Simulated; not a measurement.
# H2Se (singlet): correlated methods under varied settings at distance Se1–H3 = 1.467 Å

Aim: run H2Se (singlet) at one geometry under a spread of methods and options, and see what each costs and gives.

Program: an electronic-structure code, Gaussian basis. Level of theory: the settings change from run to run. These are calculated values, not measurements.

17 further runs of the same task are left out: 16 that didn't finish, 1 set aside as unsound or not needed. Runs told in other sessions of the task aren't counted.

**1. The geometry**

The geometry derives from a PBE0/def2-TZVP stationary point (not a proven minimum). One bond is set to the value named and the two fragments are kept rigid. No spin-orbit coupling is included. The filled d shell of Se may be among the frozen orbitals whatever the setting's name suggests.

3 atoms, charge 0, spin multiplicity 1.

Atoms are counted from 1 here; the program's logs count them from 0.

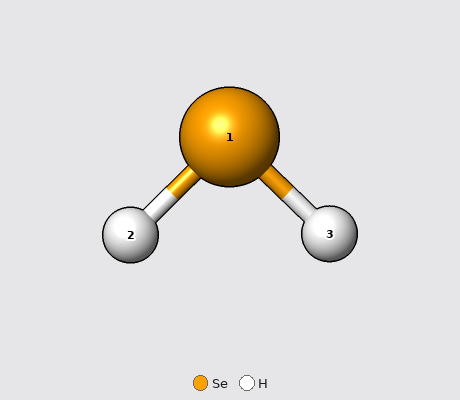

The geometry (selenium orange, hydrogen white); atoms are numbered from 1 in the order of the file.

**2. HF/def2-mTZVP**

File in.yaml:

```yaml
crystal:
  periodic: [false, false, false]
  atoms:
    - {symbol: Se, position_ang: [0.000000, -0.025554, 0.000000]}
    - {symbol: H, position_ang: [0.000000, 1.000943, -1.047791]}
    - {symbol: H, position_ang: [0.000000, 1.000938, 1.047795]}
basis:
  gaussian: {orbitals: def2-mTZVP}
magnetization: {spin_polarized: false}
hamiltonian: {xc: hf}
output: {forces: true, orbitals: {seedname: orbitals}}
```

On the command line:

```bash
dft run in.yaml --threads 1 --pin off --events-out ev --progress --plain --max-ram 2393MiB
```

The program printed:

```text
Functional definition: HF
  name "HF"
  cite "Fock, Z. Phys. 61, 126 (1930) doi:10.1007/BF01340294"
  parent pbe
  exchange = exact_x
  correlation = 0
400 factors; integrals over basis functions are off by at most 4.6e-4 eV
mean field evaluation 1: about -65333.7567 eV, gradient 9.8e0 eV
mean field evaluation 2: about -65333.7761 eV, gradient 9.9e0 eV
mean field evaluation 4: about -65334.2930 eV, gradient 1.4e0 eV
mean field evaluation 8: about -65334.3005 eV, gradient 2.2e-5 eV
mean field -65334.30045683 eV, -2400.9912566092 hartree, gradient 1.3e-5 eV, S^2 0.000000; 0 other end points of the search recorded, 0 dependent functions left out
the calculation of the forces begins
reference -65334.30045683 eV, -2400.9912566092 hartree; 18, 18 occupied and 24, 24 virtual orbitals, 400 factors
Total energy: -65334.30045683 eV, -2400.9912566092 hartree
Atom 0 at     0.000000    -0.025554     0.000000 Å, force     0.000000     0.326715     0.000001 eV/Å
Atom 1 at     0.000000     1.000943    -1.047791 Å, force    -0.000000    -0.163357     0.018822 eV/Å
Atom 2 at     0.000000     1.000938     1.047795 Å, force     0.000000    -0.163357    -0.018823 eV/Å
Dipole moment:     0.000000     0.194954     0.000000 e Å
```

Wall time 0.33 s (1 thread of Arm Neoverse V1, shared host).

**3. CCSD/def2-TZVP**

in.yaml: that of step 2 with these lines changed.

```diff
@@ -7,5 +7,5 @@
 basis:
-  gaussian: {orbitals: def2-mTZVP}
+  gaussian: {orbitals: def2-TZVP}
 magnetization: {spin_polarized: false}
-hamiltonian: {xc: hf}
-output: {forces: true, orbitals: {seedname: orbitals}}
+hamiltonian: {xc: {name: PBE0}, pseudopotentials: {relativity: none}}
+correlation: {method: ccsd, electrons: outside_noble_gas}
```

The command is unchanged.

The program printed (excerpt; [...] marks lines left out):

```text
Functional definition: PBE0
  name "PBE0"
  cite "Adamo & Barone, J. Chem. Phys. 110, 6158 (1999) doi:10.1063/1.478522"
  cite "Perdew, Burke & Ernzerhof, Phys. Rev. Lett. 77, 3865 (1996) doi:10.1103/PhysRevLett.77.3865"
  parent pbe
[...]
426 factors; integrals over basis functions are off by at most 7.6e-4 eV
[...]
mean field -65374.32060099 eV, -2402.4619697803 hartree, gradient 3.2e-6 eV, S^2 0.000000; 0 other end points of the search recorded, 0 dependent functions left out
14 core orbitals not correlated: weight in the atoms' cores, before any rotation towards them, 1.000 or more for the frozen orbitals, at most 0.000 for the correlated occupied ones
reference -65334.37113687 eV, -2400.9938540526 hartree; 4, 4 occupied and 42, 42 virtual orbitals, 426 factors
second order -4.53978941 eV of doubles, -0.09200707 eV of singles
cycle   1  -5.02972722 eV  change   -4.0e-1 eV  update   4.5e-2
[...]
cycle   8  -5.18091027 eV  change    4.5e-6 eV  update   4.1e-6
Total energy: -65339.55204714 eV, -2401.1842489934 hartree
```

Run time: 1.1 s. Hardware: 1 thread of Arm Neoverse V1, shared host.

From the report: correlation -5.1809 eV; T1 0.008; largest double amplitude 0.05. The orbitals are Kohn-Sham ones, so correlation energy and T1 don't compare with those on Hartree-Fock orbitals.

**4. CASCI(6,5)/cc-pVDZ**

File in.yaml:

```yaml
crystal:
  periodic: [false, false, false]
  atoms:
    - {symbol: Se, position_ang: [0.000000, -0.025554, 0.000000]}
    - {symbol: H, position_ang: [0.000000, 1.000943, -1.047791]}
    - {symbol: H, position_ang: [0.000000, 1.000938, 1.047795]}
basis:
  gaussian: {orbitals: cc-pVDZ}
correlation: {active_space: {window: {electrons: 6, orbitals: 5}, fixed_orbitals: true, states: [{multiplicity: 1, weights: [1, 1]}, {multiplicity: 3, weights: [1]}]}}
scf: {lower_state_search: full}
```

The command is unchanged.

The program printed:

```text
Functional definition: HF
  name "HF"
  cite "Fock, Z. Phys. 61, 126 (1930) doi:10.1007/BF01340294"
  parent pbe
  exchange = exact_x
  correlation = 0
721 factors; integrals over basis functions are off by at most 2.6e-7 eV
mean field evaluation 1: about -65333.2742 eV, gradient 9.7e0 eV
mean field evaluation 2: about -65333.2798 eV, gradient 9.8e0 eV
mean field evaluation 4: about -65333.7482 eV, gradient 9.0e-1 eV
mean field evaluation 8: about -65333.7528 eV, gradient 3.0e-4 eV
mean field -65333.75283304 eV, -2400.9711318061 hartree, gradient 3.2e-6 eV, S^2 0.000000; 0 other end points of the search recorded, 0 dependent functions left out
reference -65333.75283304 eV, -2400.9711318061 hartree; 18, 18 occupied and 19, 19 virtual orbitals, 721 factors
state -65334.05392307 eV, -2400.9821966605 hartree
state -65328.00173004 eV, -2400.7597826690 hartree
state -65328.56407304 eV, -2400.7804483931 hartree
Total energy: -65330.20657538 eV, -2400.8408092409 hartree
```

It took 0.48 s on 1 thread of Arm Neoverse V1, shared host.

From the report: 28 determinants; active occupations (of the averaged states) 1.99, 1.99, 1.33, 0.67, 0.01.

**5. NEVPT4(SD)(4,3)/6-31G**

File in.yaml:

```yaml
crystal:
  periodic: [false, false, false]
  atoms:
    - {symbol: Se, position_ang: [0.000000, -0.025554, 0.000000]}
    - {symbol: H, position_ang: [0.000000, 1.000943, -1.047791]}
    - {symbol: H, position_ang: [0.000000, 1.000938, 1.047795]}
basis:
  gaussian: {orbitals: 6-31G}
correlation: {method: fic_nevpt4_sd, electrons: outside_noble_gas, active_space: {window: {electrons: 4, orbitals: 3}, states: [{multiplicity: 1, weights: [0.5, 1]}, {multiplicity: 3, weights: [1]}]}}
```

Same command.

The program printed (excerpt; [...] marks lines left out):

```text
Functional definition: HF
  name "HF"
  cite "Fock, Z. Phys. 61, 126 (1930) doi:10.1007/BF01340294"
  parent pbe
[...]
527 factors; integrals over basis functions are off by at most 3.5e-8 eV
[...]
mean field -65324.30444718 eV, -2400.6239100300 hartree, gradient 1.5e-6 eV, S^2 0.000000; 0 other end points of the search recorded, 0 dependent functions left out
reference -65324.30444718 eV, -2400.6239100300 hartree; 18, 18 occupied and 15, 15 virtual orbitals, 527 factors
state -65324.33842527 eV, -2400.6251587018 hartree
state -65318.54058357 eV, -2400.4120919491 hartree
state -65324.33842527 eV, -2400.6251587018 hartree; corrected -65326.28771377 eV, -2400.6967937329 hartree
state -65318.54058357 eV, -2400.4120919491 hartree; corrected -65320.39988273 eV, -2400.4804199329 hartree
state -65319.11344162 eV, -2400.4331440943 hartree
state -65319.11344162 eV, -2400.4331440943 hartree; corrected -65320.87101366 eV, -2400.4977336753 hartree
Total energy: -65321.76590131 eV, -2400.5306201899 hartree
```

Run time: 0.99 s. Hardware: 1 thread of Arm Neoverse V1, shared host.

From the report: 5 determinants; active occupations (of the averaged states) 2.00, 1.20, 0.80.

**6. NEVPT4(SD)(4,5)/6-31G***

File in.yaml:

```yaml
crystal:
  periodic: [false, false, false]
  atoms:
    - {symbol: Se, position_ang: [0.000000, -0.025554, 0.000000]}
    - {symbol: H, position_ang: [0.000000, 1.000943, -1.047791]}
    - {symbol: H, position_ang: [0.000000, 1.000938, 1.047795]}
basis:
  gaussian: {orbitals: "6-31G*"}
correlation: {method: fic_nevpt4_sd, electrons: outside_noble_gas, active_space: {window: {electrons: 4, orbitals: 5}, states: [{multiplicity: 1, weights: [1, 1, 0.5, 1]}, {multiplicity: 3, weights: [1]}]}}
```

Same command.

The program printed (excerpt; [...] marks lines left out):

```text
Functional definition: HF
  name "HF"
  cite "Fock, Z. Phys. 61, 126 (1930) doi:10.1007/BF01340294"
  parent pbe
[...]
617 factors; integrals over basis functions are off by at most 5.5e-8 eV
[...]
mean field -65326.20450040 eV, -2400.6937356979 hartree, gradient 1.4e-6 eV, S^2 0.000000; 0 other end points of the search recorded, 0 dependent functions left out
reference -65326.20450040 eV, -2400.6937356979 hartree; 18, 18 occupied and 21, 21 virtual orbitals, 617 factors
state -65326.65620367 eV, -2400.7103354870 hartree
state -65320.91102369 eV, -2400.4992040169 hartree
state -65318.89636888 eV, -2400.4251668184 hartree
state -65315.96052539 eV, -2400.3172765598 hartree
state -65326.65620367 eV, -2400.7103354870 hartree; corrected -65329.86952050 eV, -2400.8284227023 hartree
state -65320.91102369 eV, -2400.4992040169 hartree; corrected -65324.20856838 eV, -2400.6203865492 hartree
state -65318.89636888 eV, -2400.4251668184 hartree; corrected -65322.71228067 eV, -2400.5653989901 hartree
state -65315.96052539 eV, -2400.3172765598 hartree; corrected -65319.83175562 eV, -2400.4595416469 hartree
state -65321.55823612 eV, -2400.5229886349 hartree
state -65321.55823612 eV, -2400.5229886349 hartree; corrected -65324.62854287 eV, -2400.6358203270 hartree
Total energy: -65324.42100616 eV, -2400.6281934934 hartree
```

Run time: 3 s. Hardware: 1 thread of Arm Neoverse V1, shared host.

From the report: 52 determinants; active occupations (of the averaged states) 1.76, 1.43, 0.65, 0.16, 0.01.

**7. CCSDT(Q)/B on RHF/def2-TZVP**

File in.yaml:

```yaml
crystal:
  periodic: [false, false, false]
  atoms:
    - {symbol: Se, position_ang: [0.000000, -0.025554, 0.000000]}
    - {symbol: H, position_ang: [0.000000, 1.000943, -1.047791]}
    - {symbol: H, position_ang: [0.000000, 1.000938, 1.047795]}
basis:
  gaussian: {orbitals: def2-TZVP, point_charges: [{charge: -1.00, position_ang: [4.309, 0.484, -0.314]}]}
magnetization: {spin_polarized: false}
correlation: {method: ccsdt_q_b, electrons: outside_noble_gas}
accuracy: high
scf: {omitted_lower_state_checks: [cluster_reference]}
```

Same command.

The program printed (excerpt; [...] marks lines left out):

```text
Functional definition: HF
  name "HF"
  cite "Fock, Z. Phys. 61, 126 (1930) doi:10.1007/BF01340294"
  parent pbe
[...]
857 factors; integrals over basis functions are off by at most 4.4e-9 eV
[...]
mean field -65334.55772105 eV, -2401.0007108947 hartree, gradient 3.1e-8 eV, S^2 0.000000; 0 other end points of the search recorded, 0 dependent functions left out
14 core orbitals not correlated: weight in the atoms' cores, before any rotation towards them, 1.000 or more for the frozen orbitals, at most 0.000 for the correlated occupied ones
reference -65334.55772105 eV, -2401.0007108947 hartree; 4, 4 occupied and 42, 42 virtual orbitals, 857 factors
second order -4.43276945 eV of doubles, -0.00000000 eV of singles
cycle   1  -4.91068045 eV  change   -4.8e-1 eV  update   6.1e-2
[...]
cycle  19  -5.26722802 eV  change  -2.5e-10 eV  update  7.0e-10
perturbative correction -0.00674620 eV, -0.0002479183 hartree
Total energy: -65339.83169526 eV, -2401.1945258723 hartree
Checks for a lower state left out: cluster_reference
```

It took 18 s on 1 thread of Arm Neoverse V1, shared host; peak memory 0.51 GiB.

From the report: correlation -5.2740 eV; T1 0.010; largest double amplitude 0.04.

**8. All runs side by side**

| level | correlated | functions | energy (eV) | time |
| --- | --- | --- | --- | --- |
| HF/def2-mTZVP |  | 42 | -65334.3005 | 0.33 s |
| CCSD/def2-TZVP (on PBE0 orbitals) | outside noble gas | 60 | -65339.5520 | 1.1 s |
| CASCI(6,5)/cc-pVDZ (mean of several states) |  | 37 | -65330.2066 | 0.48 s |
| NEVPT4(SD)(4,3)/6-31G (mean of several states) | outside noble gas | 33 | -65321.7659 | 0.99 s |
| NEVPT4(SD)(4,5)/6-31G* (mean of several states) | outside noble gas | 39 | -65324.4210 | 3 s |
| CCSDT(Q)/B on RHF/def2-TZVP (beside a point charge) | outside noble gas | 60 | -65339.8317 | 18 s |

**9. Results**

| quantity | value |
| --- | --- |
| runs | 6 |
| quickest | HF/def2-mTZVP, 0.33 s |
| slowest | CCSDT(Q)/B on RHF/def2-TZVP (beside a point charge), 18 s |

Total energies in different bases, with other cores or another treatment of relativity can't be set against each other. «valence» and «outside noble gas» are the program's key words; the logs give how many orbitals each freezes, and for Ga to Kr the 3d shell needn't follow the word's plain sense. CCSDT(Q)/B on RHF/def2-TZVP (beside a point charge) took 53 times as long as HF/def2-mTZVP; the jobs differ in more than the method.
